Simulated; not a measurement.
## ZnS: what the settings do to the optical spectrum

Settings are changed, step by step, from a base run on ZnS. The cell comes from an older database entry, whose edges can differ from later determinations, mostly by under a per cent.

Method: DFT, PBE, plane-wave PAW, default files, scalar-relativistic, independent-particle optical response without local fields.

The database entry behind the starting cell differs from later determinations by our own check (about 0.1 % short), so it need not match the best structure at ambient conditions.

## (1) The starting structure

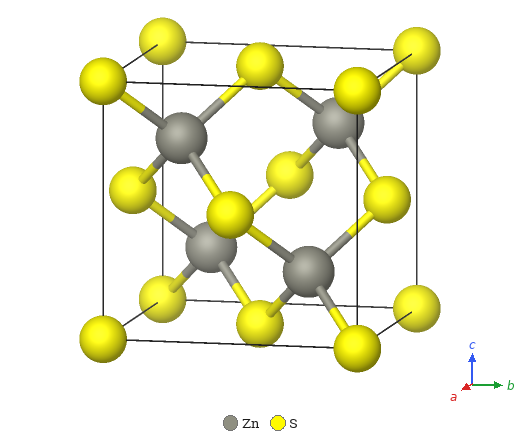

Start, viewed slightly off an axis; zinc grey, sulfur yellow. This picture shows the conventional cell, with its axes. Bonds to atoms that aren't drawn are left out. Some periodic images of atoms are drawn too.

## (2) Spectrum

The spectrum is a sum over vertical transitions between filled and empty bands at the fixed density, so many empty bands are needed.

Input file input.yaml:

```yaml
crystal:
  lattice:
    - [0.0, 2.702, 2.702]
    - [2.702, 0.0, 2.702]
    - [2.702, 2.702, 0.0]
  atoms:
    - { symbol: Zn, position: [0.75, 0.75, 0.75] }
    - { symbol: S, position: [0.0, 0.0, 0.0] }
kpoints:
  mp_grid: { grid: [8, 8, 8] }
scf:
  occupations: { method: fixed }
hamiltonian:
  xc: pbe
  pseudopotentials: { kind: paw }
output:
  optics:
    e_range: [0, 14]
    de: 0.05
    sigma: 0.1
    nscf_kmesh: { grid: [8, 8, 8] }
    bands: { spectra_wanted_up_to: 14 }
```

Launch:

```sh
$ dft run input.yaml --threads 4 --pin off --max-ram 8192MiB --backend cpu --events-out ev --progress --plain --runs-dir out
```

Numbers of over 12 decimals in the logs are rounded to 6 here.

The program printed:

```text
[...]
Crystal: 2 atoms, lattice volume = 39.454 Å³
Basis set: ecut = 420 eV, 749 PW (Γ)
Bands: 13, of which v1, the nominal top of the filled ones, is band 9 counted from 1 (8 counted from 0)
[...]
Space group: F-43m (ITA 216), of the structure as read, at distance tolerance 3.4e-5 Å
k-points: 29 of 512 (time reversal used)
[...]
preconditioner: auto → none  [insulator: Δε(μ)=2.102 eV  Ē_g=12.204 eV  n_scr=14 (ndim 8)  ℏωp=25.1 eV  f_vac=0.026  ε∞_Penn≈5.2]
[...]
SCF 1 converged in 8 iterations: F = -4222.729904 eV  dr2 = 3.71e-12
[...]
SCF converged after 8 iterations
Free energy (F): -4222.729904 eV
[...]
Fermi energy:    5.786927 eV
[...]
(head of the table of spectra)
# eps_inf(xx yy zz) = 6.304133 6.304133 6.304133
# eps_inf_bands = all
# eps_inf_summed_bands(xx yy zz) = 6.223286 6.223286 6.223286
# eps_inf_completed(xx yy zz) = 6.304133 6.304133 6.304133
# k_sum = mesh_cells
# eps2_relative_error = 0.0016
# eps_inf_relative_error = 0.0039
# f_sum_n_eff(xx yy zz) = 8.288394 8.288394 8.288394 of n_electrons = 18.000000
# f_sum_n_eff_momentum_only(xx yy zz) = 9.211895 9.211895 9.211895
# n_bands = 23
# n_bands_set_by = photon_energy
# valid_up_to_ev = 21.929097
# evaluated_top_ev = 39.050000
# all_electron_strengths = true
# band_completion = completed
# lanczos_steps = 7
# wanted_up_to_ev = 14.000000
# change_inside_cells = 0.0001 (estimated)
```

Wall time 7 s (4 threads of Intel Xeon at 2.50GHz (Skylake/Cascade Lake), shared host); peak memory 0.51 GiB; 24 s of CPU time.

This step gave:

| Property | Result |
| --- | --- |
| electronic dielectric constant ε∞, mean over x, y and z (by symmetry where fewer were run) | 6.304 |
| absorption onset, first axis (α over 10⁴ cm⁻¹, or the direct gap if that lies higher) | 2.145 eV |
| main peak of Im epsilon, first axis | 5.940 eV |
| photocurrent from vertical transitions in a film 500 nm thick on a perfect mirror (two passes), AM1.5G, no front reflection, all carriers collected | 11.35 mA/cm² |
| least direct gap on the mesh | 2.109 eV |
| bands summed | 23 |
| spectra valid up to | 21.93 eV |
| program's estimate of the k-sum error in Im epsilon | 0.16 % |
| electrons in the f-sum | 8.288 |

The Im ε, any direction has structure finer than the step of the table below, so its rows give means over 1 eV, whole bins alone (the curve runs from 0 to 14 eV). Peaks (eV: height): 6.0: 21.8, 7.4: 10.6.

Table of Im ε, any direction by photon energy; means over each step:

```csv
photon energy (eV),"Im ε, any direction"
1,0
2,0.233
3,1.24
4,3.99
5,5.55
6,13.1
7,7.84
8,7.35
9,3.82
10,2.60
11,2.10
12,1.56
13,1.12
```

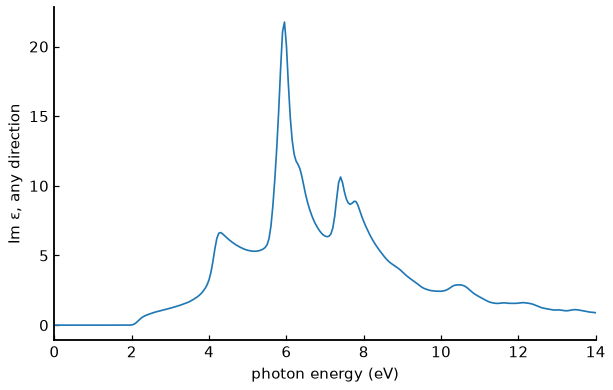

Im ε, any direction, plotted against photon energy.

## (3) Scissors of 0.4 eV

A scissors shift moves all empty bands up rigidly, as a cheap stand-in for the quasiparticle correction.

Changes to input.yaml since step 2:

```diff
@@ -20,2 +20,3 @@
     sigma: 0.1
+    scissors: 0.4
     nscf_kmesh: { grid: [8, 8, 8] }
```

The program printed:

```text
[...]
Crystal: 2 atoms, lattice volume = 39.454 Å³
Basis set: ecut = 420 eV, 749 PW (Γ)
Bands: 13, of which v1, the nominal top of the filled ones, is band 9 counted from 1 (8 counted from 0)
[...]
k-points: 29 of 512 (time reversal used)
[...]
SCF 1 converged in 8 iterations: F = -4222.729904 eV  dr2 = 3.71e-12
[...]
SCF converged after 8 iterations
Free energy (F): -4222.729904 eV
[...]
Fermi energy:    5.786927 eV
[...]
(head of the table of spectra)
# eps_inf(xx yy zz) = 5.971016 5.971016 5.971016
# eps_inf_bands = all
# eps_inf_summed_bands(xx yy zz) = 5.887234 5.887234 5.887234
# eps_inf_completed(xx yy zz) = 5.971016 5.971016 5.971016
# k_sum = mesh_cells
# eps2_relative_error = 0.0016
# eps_inf_relative_error = 0.0038
# f_sum_n_eff(xx yy zz) = 8.203844 8.203844 8.203844 of n_electrons = 18.000000
# f_sum_n_eff_momentum_only(xx yy zz) = 9.129269 9.129269 9.129269
# n_bands = 22
# n_bands_set_by = photon_energy
# valid_up_to_ev = 20.685366
# evaluated_top_ev = 39.350000
# all_electron_strengths = true
# band_completion = completed
# lanczos_steps = 8
# wanted_up_to_ev = 14.000000
# change_inside_cells = 0.0001 (estimated)
```

Elapsed: 7.4 s, on 4 threads; peak memory 0.51 GiB; 25 s of CPU time.

This step gave:

* electronic dielectric constant ε∞, mean over x, y and z (by symmetry where fewer were run): 5.971
* absorption onset, first axis (α over 10⁴ cm⁻¹, or the direct gap if that lies higher): 2.529 eV
* main peak of Im epsilon, first axis: 6.340 eV
* photocurrent from vertical transitions in a film 500 nm thick on a perfect mirror (two passes), AM1.5G, no front reflection, all carriers collected: 5.654 mA/cm²
* least direct gap on the mesh: 2.509 eV
* bands summed: 22
* spectra valid up to: 20.69 eV
* electrons in the f-sum: 8.204

The Im ε has structure finer than the step of the table below, so its rows give means over 1 eV, whole bins alone (the curve runs from 0 to 14 eV). Peaks (eV: height): base run 6.0: 21.8, 7.4: 10.6; scissors of 0.4 eV 6.3: 21.8, 7.8: 10.6.

The runs together. Table of Im ε by photon energy; means over each step:

```csv
photon energy (eV),base run,scissors of 0.4 eV
1,0,0
2,0.233,0.00703
3,1.24,0.871
4,3.99,2.11
5,5.55,5.87
6,13.1,10.6
7,7.84,9.01
8,7.35,8.49
9,3.82,4.89
10,2.60,2.76
11,2.10,2.54
12,1.56,1.61
13,1.12,1.31
```

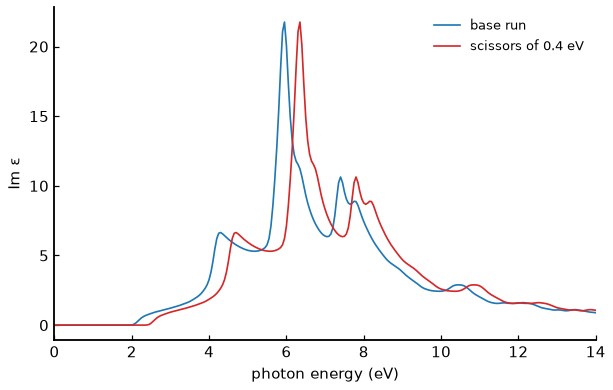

Im ε against photon energy.

ε∞ goes from 6.30 to 5.97, the least direct gap goes from 2.11 to 2.51 eV, the onset goes from 2.14 to 2.53 eV and the main peak goes from 5.94 to 6.34 eV, at about the same cost.

## (4) Scissors of 0.8 eV

The gap is opened by hand; the transitions move up and the static response falls.

Changes to input.yaml since step 3:

```diff
@@ -20,3 +20,3 @@
     sigma: 0.1
-    scissors: 0.4
+    scissors: 0.8
     nscf_kmesh: { grid: [8, 8, 8] }
```

The program printed:

```text
[...]
Crystal: 2 atoms, lattice volume = 39.454 Å³
Basis set: ecut = 420 eV, 749 PW (Γ)
Bands: 13, of which v1, the nominal top of the filled ones, is band 9 counted from 1 (8 counted from 0)
[...]
k-points: 29 of 512 (time reversal used)
[...]
SCF 1 converged in 8 iterations: F = -4222.729904 eV  dr2 = 3.71e-12
[...]
SCF converged after 8 iterations
Free energy (F): -4222.729904 eV
[...]
Fermi energy:    5.786927 eV
[...]
(head of the table of spectra)
# eps_inf(xx yy zz) = 5.682042 5.682042 5.682042
# eps_inf_bands = all
# eps_inf_summed_bands(xx yy zz) = 5.598919 5.598919 5.598919
# eps_inf_completed(xx yy zz) = 5.682042 5.682042 5.682042
# k_sum = mesh_cells
# eps2_relative_error = 0.0016
# eps_inf_relative_error = 0.0038
# f_sum_n_eff(xx yy zz) = 8.203844 8.203844 8.203844 of n_electrons = 18.000000
# f_sum_n_eff_momentum_only(xx yy zz) = 9.129269 9.129269 9.129269
# n_bands = 22
# n_bands_set_by = photon_energy
# valid_up_to_ev = 21.085366
# evaluated_top_ev = 39.750000
# all_electron_strengths = true
# band_completion = completed
# lanczos_steps = 8
# wanted_up_to_ev = 14.000000
# change_inside_cells = 0.0001 (estimated)
```

Wall time 7.9 s (4 threads); peak memory 0.51 GiB.

This step gave:

```
electronic dielectric constant ε∞, mean over x, y and z (by symmetry where fewer were run)                                                          : 5.682
absorption onset, first axis (α over 10⁴ cm⁻¹, or the direct gap if that lies higher)                                                               : 2.917 eV
main peak of Im epsilon, first axis                                                                                                                 : 6.740 eV
photocurrent from vertical transitions in a film 500 nm thick on a perfect mirror (two passes), AM1.5G, no front reflection, all carriers collected : 2.230 mA/cm²
least direct gap on the mesh                                                                                                                        : 2.909 eV
spectra valid up to                                                                                                                                 : 21.09 eV
```

The Im ε has structure finer than the step of the table below, so its rows give means over 1 eV, whole bins alone (the curve runs from 0 to 14 eV). Peaks (eV: height): base run 6.0: 21.8, 7.4: 10.6; scissors of 0.8 eV 6.8: 21.8, 8.2: 10.6.

The runs together. Im ε against photon energy; means over each step:

```csv
photon energy (eV),base run,scissors of 0.8 eV
1,0,0
2,0.233,0
3,1.24,0.418
4,3.99,1.43
5,5.55,4.81
6,13.1,5.86
7,7.84,13.3
8,7.35,7.95
9,3.82,6.51
10,2.60,3.39
11,2.10,2.64
12,1.56,1.86
13,1.12,1.49
```

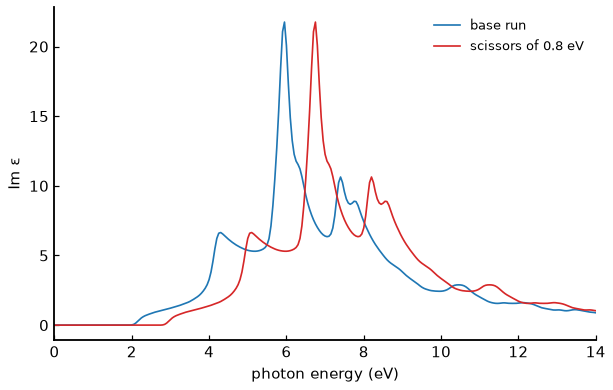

Im ε against photon energy.

ε∞ goes from 6.30 to 5.68, the least direct gap goes from 2.11 to 2.91 eV, the onset goes from 2.14 to 2.92 eV and the main peak goes from 5.94 to 6.74 eV, at about the same cost.

## (5) Scissors of 1.2 eV

Changes to input.yaml since step 4:

```diff
@@ -20,3 +20,3 @@
     sigma: 0.1
-    scissors: 0.8
+    scissors: 1.2
     nscf_kmesh: { grid: [8, 8, 8] }
```

The program printed:

```text
[...]
Crystal: 2 atoms, lattice volume = 39.454 Å³
Basis set: ecut = 420 eV, 749 PW (Γ)
Bands: 13, of which v1, the nominal top of the filled ones, is band 9 counted from 1 (8 counted from 0)
[...]
k-points: 29 of 512 (time reversal used)
[...]
SCF 1 converged in 8 iterations: F = -4222.729904 eV  dr2 = 3.71e-12
[...]
SCF converged after 8 iterations
Free energy (F): -4222.729904 eV
[...]
Fermi energy:    5.786927 eV
[...]
(head of the table of spectra)
# eps_inf(xx yy zz) = 5.428380 5.428380 5.428380
# eps_inf_bands = all
# eps_inf_summed_bands(xx yy zz) = 5.345825 5.345825 5.345825
# eps_inf_completed(xx yy zz) = 5.428380 5.428380 5.428380
# k_sum = mesh_cells
# eps2_relative_error = 0.0016
# eps_inf_relative_error = 0.0040
# f_sum_n_eff(xx yy zz) = 8.203844 8.203844 8.203844 of n_electrons = 18.000000
# f_sum_n_eff_momentum_only(xx yy zz) = 9.129269 9.129269 9.129269
# n_bands = 22
# n_bands_set_by = photon_energy
# valid_up_to_ev = 21.485366
# evaluated_top_ev = 40.150000
# all_electron_strengths = true
# band_completion = completed
# lanczos_steps = 7
# wanted_up_to_ev = 14.000000
# change_inside_cells = 0.0001 (estimated)
```

The job ended after 7.9 s (4 threads; peak memory 0.51 GiB; 26 s of CPU time).

Read-outs, printed or worked out from the files:

| Property | Result |
| --- | --- |
| electronic dielectric constant ε∞, mean over x, y and z (by symmetry where fewer were run) | 5.428 |
| absorption onset, first axis (α over 10⁴ cm⁻¹, or the direct gap if that lies higher) | 3.309 eV |
| main peak of Im epsilon, first axis | 7.140 eV |
| photocurrent from vertical transitions in a film 500 nm thick on a perfect mirror (two passes), AM1.5G, no front reflection, all carriers collected | 0.7552 mA/cm² |
| least direct gap on the mesh | 3.309 eV |
| spectra valid up to | 21.49 eV |

The Im ε has structure finer than the step of the table below, so its rows give means over 1 eV, whole bins alone (the curve runs from 0 to 14 eV). Peaks (eV: height): base run 6.0: 21.8, 7.4: 10.6; scissors of 1.2 eV 7.2: 21.8, 8.6: 10.6.

The runs together. Table of Im ε by photon energy; means over each step:

```csv
photon energy (eV),base run,scissors of 1.2 eV
1,0,0
2,0.233,0
3,1.24,0.0855
4,3.99,1.07
5,5.55,3.03
6,13.1,5.73
7,7.84,12.1
8,7.35,7.94
9,3.82,8.29
10,2.60,4.31
11,2.10,2.61
12,1.56,2.36
13,1.12,1.58
```

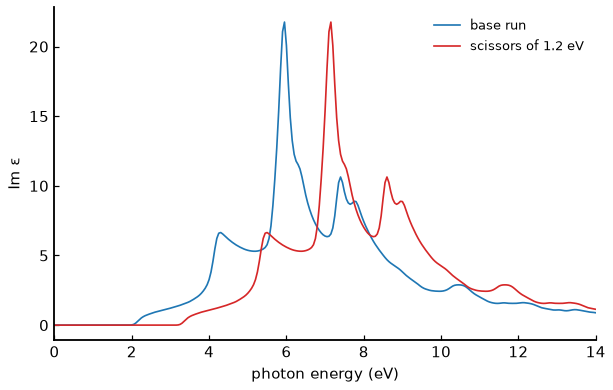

Im ε against photon energy.

ε∞ goes from 6.30 to 5.43, the least direct gap goes from 2.11 to 3.31 eV, the onset goes from 2.14 to 3.31 eV and the main peak goes from 5.94 to 7.14 eV, at about the same cost.

## (6) Scissors of 1.6 eV

Changes to input.yaml since step 5:

```diff
@@ -20,3 +20,3 @@
     sigma: 0.1
-    scissors: 1.2
+    scissors: 1.6
     nscf_kmesh: { grid: [8, 8, 8] }
```

The program printed:

```text
[...]
Crystal: 2 atoms, lattice volume = 39.454 Å³
Basis set: ecut = 420 eV, 749 PW (Γ)
Bands: 13, of which v1, the nominal top of the filled ones, is band 9 counted from 1 (8 counted from 0)
[...]
k-points: 29 of 512 (time reversal used)
[...]
SCF 1 converged in 8 iterations: F = -4222.729904 eV  dr2 = 3.71e-12
[...]
SCF converged after 8 iterations
Free energy (F): -4222.729904 eV
[...]
Fermi energy:    5.786927 eV
[...]
(head of the table of spectra)
# eps_inf(xx yy zz) = 5.203258 5.203258 5.203258
# eps_inf_bands = all
# eps_inf_summed_bands(xx yy zz) = 5.117209 5.117209 5.117209
# eps_inf_completed(xx yy zz) = 5.203258 5.203258 5.203258
# k_sum = mesh_cells
# eps2_relative_error = 0.0016
# eps_inf_relative_error = 0.0042
# f_sum_n_eff(xx yy zz) = 8.109274 8.109274 8.109274 of n_electrons = 18.000000
# f_sum_n_eff_momentum_only(xx yy zz) = 9.010444 9.010444 9.010444
# n_bands = 21
# n_bands_set_by = photon_energy
# valid_up_to_ev = 21.413873
# evaluated_top_ev = 40.550000
# all_electron_strengths = true
# band_completion = completed
# lanczos_steps = 7
# wanted_up_to_ev = 14.000000
# change_inside_cells = 0.0001 (estimated)
```

Elapsed: 8.5 s, on 4 threads; peak memory 0.5 GiB; 25 s of CPU time.

Numbers from this step:

* electronic dielectric constant ε∞, mean over x, y and z (by symmetry where fewer were run): 5.203
* absorption onset, first axis (α over 10⁴ cm⁻¹, or the direct gap if that lies higher): 3.709 eV
* main peak of Im epsilon, first axis: 7.540 eV
* photocurrent from vertical transitions in a film 500 nm thick on a perfect mirror (two passes), AM1.5G, no front reflection, all carriers collected: 0.1567 mA/cm²
* least direct gap on the mesh: 3.709 eV
* bands summed: 21
* spectra valid up to: 21.41 eV
* electrons in the f-sum: 8.109

(Continued in part 2 of 2.)

[Logs are printed without paths, hosts, clocks, repeated set-up lines and the standing remarks that a program may print on its own settings, such as how far it seeks lower states.]

[Hosts, paths, dates, database ids (printed as entryN), source tags and the programs' standing remarks are cut or masked in the printed files.]
